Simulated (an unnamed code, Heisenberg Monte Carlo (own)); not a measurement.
# RbMnF3: the spin model worked by hand

Task: from a short table of exchange couplings for RbMnF3, derive the molecular field and what follows from it.

Program: the unnamed code. Level of theory: PBEsol with U = 4 eV on Mn d; plane-wave spin-polarised DFT, collinear, default PAW files, exchange couplings from one run's states. Results are calculated unless marked as measured.

Experimental background.

For RbMnF3, cubic perovskite (literature value for the cubic antiferromagnet), “Incipient geometric lattice instability of cubic fluoroperovskites” (2021, arxiv:2110.13026) quotes earlier work: ordering temperature (Neel temperature) 83.5 K.

In doubt: couplings from runs with rigid moments are approximate, which bears on exchange couplings and what follows from them.

## 1. Starting point

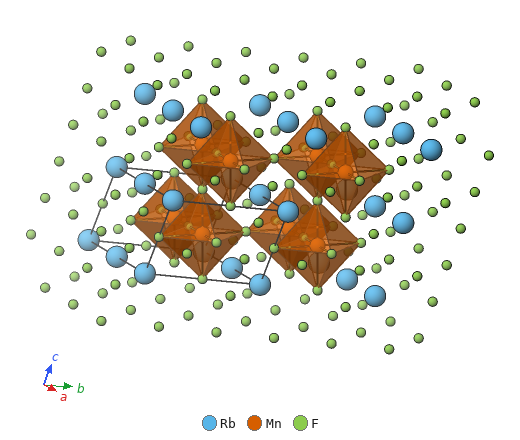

Start, viewed slightly off an axis; rubidium blue, manganese orange, fluorine green. 1×2×2 cells are drawn. Some periodic images of atoms are drawn too.

Structure file:

```cif
data_structure
_symmetry_space_group_name_H-M 'P 1'
_symmetry_Int_Tables_number 1
_cell_length_a 8.4649
_cell_length_b 5.9856
_cell_length_c 5.9856
_cell_angle_alpha 60.000
_cell_angle_beta 45.000
_cell_angle_gamma 45.000
_cell_volume 151.64
loop_
_atom_site_label
_atom_site_type_symbol
_atom_site_fract_x
_atom_site_fract_y
_atom_site_fract_z
_atom_site_occupancy
Rb1 Rb 0.00000 0.00000 0.00000 1
Rb2 Rb 0.50000 0.00000 0.00000 1
Mn3 Mn 0.75000 0.50000 0.50000 1
Mn4 Mn 0.25000 0.50000 0.50000 1
F5 F 0.00000 0.00000 0.50000 1
F6 F 0.50000 0.00000 0.50000 1
F7 F 0.00000 0.50000 0.00000 1
F8 F 0.50000 0.50000 0.00000 1
F9 F 0.50000 0.50000 0.50000 1
F10 F 0.00000 0.50000 0.50000 1
```

## 2. What the run gave

input.yaml

```yaml
crystal:
  lattice:
    - [8.46494428, 0.0, 0.0]
    - [4.23247214, 4.23247214, 0.0]
    - [4.23247214, 0.0, 4.23247214]
  atoms:
    - { symbol: Rb, position: [0.0, 0.0, 0.0] }
    - { symbol: Rb, position: [0.5, 0.0, 0.0] }
    - { symbol: Mn, position: [0.75, 0.5, 0.5], spin: 4.2 }
    - { symbol: Mn, position: [0.25, 0.5, 0.5], spin: -4.2 }
    - { symbol: F, position: [0.0, 0.0, 0.5] }
    - { symbol: F, position: [0.5, 0.0, 0.5] }
    - { symbol: F, position: [0.0, 0.5, 0.0] }
    - { symbol: F, position: [0.5, 0.5, 0.0] }
    - { symbol: F, position: [0.5, 0.5, 0.5] }
    - { symbol: F, position: [0.0, 0.5, 0.5] }
magnetization:
  spin_polarized: true
kpoints:
  mp_grid: { grid: [4, 8, 8] }
  band_path:
    path:
      - [0.0, 0.0, 0.0]
      - [0.0, 0.5, 0.0]
      - [0.25, 0.625, 0.25]
      - [0.75, 0.75, 0.375]
      - [0.0, 0.0, 0.0]
      - [0.5, 0.5, 0.5]
      - [0.5, 0.75, 0.25]
    npoints: 11
hamiltonian:
  xc: pbesol
  hubbard:
    sites: [{ species: Mn, l: d, u_eff: 4.0, starting_ns: occupation_matrices }]
scf:
  occupations: { method: fermi_dirac, width: 0.05 }
  lower_state_search: "off"
output:
  write_bands: true
  eigenstates:
    nscf_kmesh: { grid: [5, 10, 10] }
    top_band: c90
    exchange_couplings: { magnetic: [{ species: Mn }] }
checkpoint:
  read: ground.run
```

Command:

```console
$ dft run input.yaml --threads 8 --pin off --max-ram 15360MiB --backend cpu --events-out ev --progress --plain --runs-dir out
```

Numbers of over 12 decimals in the logs are rounded to 6 here.

What it wrote:

```text
[...]
k-point 1 ↑: bands = [... 41 lower, 3.7172, 3.7172, 5.0496, 5.0651, 9.6596, 11.2884, 11.2884, 11.2983, ... 11 higher]
  k-point 2 ↑: bands = [... 41 lower, 3.8332, 3.8332, 5.0026, 5.0508, 10.3427, 11.3028, 11.3028, 11.3118, ... 11 higher]
  k-point 18 ↓: bands = [... 41 lower, 3.8125, 3.8125, 5.1352, 5.1352, 11.2981, 11.2981, 11.3008, 11.4979, ... 11 higher]
Occupation matrices written to <dir>
[key lines of the parts left out:]
SCF converged after 13 iterations
Magnetization: 0.0000 μB (45.0000 up, 45.0000 down)
Free energy (F): -18981.447706 eV
Fermi energy:    7.388211 eV
```

Elapsed: 3.8 min, on 8 threads of Arm Neoverse V2, shared host; peak memory 3.6 GiB.

This run about the antiferromagnetic state, at constrained moments, gave the couplings below. The convention is E = −Σ J_ij e_i·e_j over ordered pairs of unit vectors, so every pair counts twice and J > 0 favours parallel moments. The Mn atoms that carry the moments see the same couplings, so one of them stands for all; s is +1 for neighbours whose moment is parallel in this state and −1 for opposed ones.

```tsv
distance (Å)	neighbours z	s	J (meV)
4.23	6	-1	-2.08
5.99	12	+1	-0.0284
```

Shells beyond 5.99 Å are left out: from this cut on the running sum stays, over the next shells, within 2.5 % of the sum out to 10.4 Å, so closeness to the program's value is partly built in; the exercise shows the formula.

## 3. Mean-field temperature

In mean field each spin sees h = 2 J₀ m along its own direction, with J₀ = Σ z s J (the 2 comes from counting each pair twice). For classical unit spins m = coth x − 1/x with x = h/k_BT, which is x/3 for small x, so order sets in at k_BT = 2 J₀/3.

| distance (Å) | z × s × J | term (meV) | running J₀ (meV) | 2 J₀/3k_B (K) |
| --- | --- | --- | --- | --- |
| 4.23 | 6 × (-1) × (-2.08) | 12.5 | 12.5 | 96.6 |
| 5.99 | 12 × (+1) × (-0.0284) | -0.341 | 12.1 | 93.9 |

With k_B = 0.08617 meV/K: T = 2 × 12.14 / (3 × 0.08617) = 93.9 K. The program, summing all shells, gives 94.1 K.

## 4. A check against total energies

The energy of a collinear order is −Σ z s J a spin, with the signs s of that order. Summed by program over every pair out to 10.4 Å, against the free energies of self-consistent runs at a smearing of 0.05 eV (meV a magnetic atom, above «antiferro q=(1/2,1/2,1/2) +−»; q in fractions of the reciprocal vectors of the smallest cell):

| typed order | from the couplings | self-consistent | largest moment (μB) |
| --- | --- | --- | --- |
| antiferro q=(0,1/2,1/2) +− | 7.88 | 7.39 | 4.22 |
| antiferro q=(0,0,1/2) +− | 16.2 | 15.7 | 4.22 |
| ferro + | 25.0 | 24.7 | 4.23 |

## 5. Summary of results

- J₀ from the table: 12.1 meV
- mean-field temperature by hand: 93.9 K
- mean-field temperature of the program: 94.1 K

What this shows: The table gives J₀ = 12.1 meV and a mean-field temperature of 93.9 K, 0.24 % from the program's value. Summed by distance, the neighbours at 4.23 Å support the order most, with 12.5 meV. The couplings miss the energies of the other orders by up to 7 %; leaving out the last 1 Å of pairs moves the sums by under 0.01 meV. Fluctuations lower the estimate: 61.4 K by Tyablikov, 64.2 K by Monte Carlo (own code), smoothed heat-capacity peak and 70.1 K by its susceptibility peak, against 94.1 K in mean field.

What this leaves open: The temperatures are classical; the common factor (S+1)/S = 1.4 would raise each of them, so which level comes nearest to experiment can rest on a cancellation. On simple test lattices, Monte Carlo cells of this size put the heat-capacity peak about 5 % under the transition. In sibling runs with other settings (the Hubbard U, the kind of rotation, the functional and Hund's J; 1 of 7 at rigid moments) the mean-field temperature, where this order stays the lowest by its couplings, runs from 60.6 to 269 K. This exercise is set only for crystals whose listed pairs give the program's mean-field value within 4 %, so that agreement is no test of the method. Temperatures are for classical spins of fixed length. The cell is a computed entry of a database, at its computed volume; whether it is the phase that this substance takes at low temperature was not checked, so the results belong to this structure alone. The program's own search for lower states was off in the run that this rests on.

Calculation against experiment:

```
                quantity  measured  mean field, by hand     Tyablikov  Monte Carlo (own code), smoothed heat-capacity peak  its susceptibility peak
ordering temperature (K)      83.5         94 (+12.5 %)  61 (-26.4 %)                                         64 (-23.1 %)             70 (-16.0 %)
```

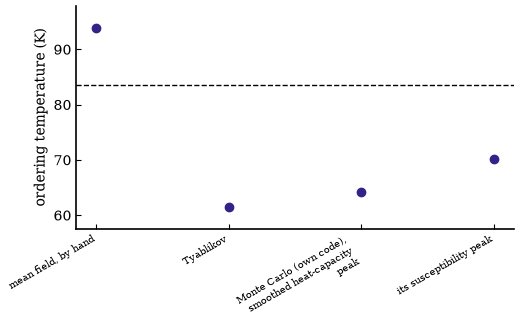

The ordering temperature by level; the dashed line is the measured value.

Measured values from arxiv:2110.13026 (2021).

Verdict: For the ordering temperature, of the levels listed nearest comes mean field, by hand (+12.5 %) and farthest Tyablikov (-26.4 %). No cell relaxation is part of this session.

[Logs and program files are shortened in this print: banners, set-up blocks, solver, clock and traceback lines can be left out without a mark of their own.]

[Logs are printed without paths, hosts, clocks, repeated set-up lines and the standing remarks that a program may print on its own settings, such as how far it seeks lower states.]

[Hosts, paths, dates, database ids (printed as entryN), source tags and the programs' standing remarks are cut or masked in the printed files.]

[Where a cell is said to come from a database of computed structures, the database is the Materials Project.]
